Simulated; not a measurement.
The Ir⁺ ion in the configuration [Xe] 4f14 5d7 6s1 (high spin). Method: scalar-relativistic Kohn-Sham, BLYP, spin-polarised, spherical densities, finite nucleus; computed with the in-house radial solver.

```
Z 77
configuration [Xe] 4f14 5d7 6s1
relativity scalar-relativistic
functional b88,lyp
spin polarised
nucleus finite rms 5.4032 fm
c 137.035999084
```

Wanted: the radial spin density.

The curve integrates to 4 unpaired electrons, held by 5d (+3) and 6s (+1). Its largest value, 2.25 electrons/bohr, lies near r = 1.4 bohr. Regions of the opposite sign are negligible.

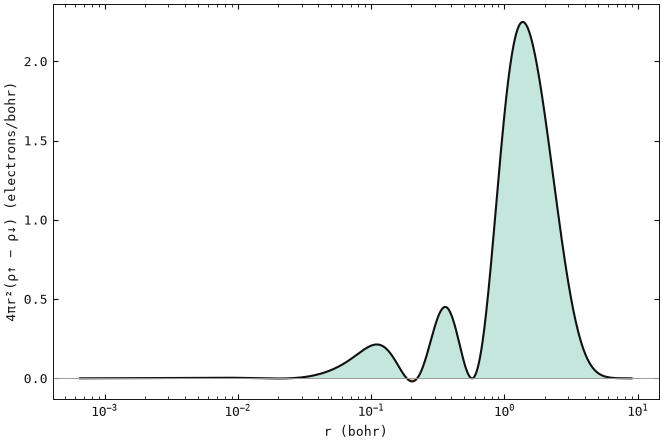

Cost: the run behind this needed 0.32 s of wall time on one thread (processor not recorded).
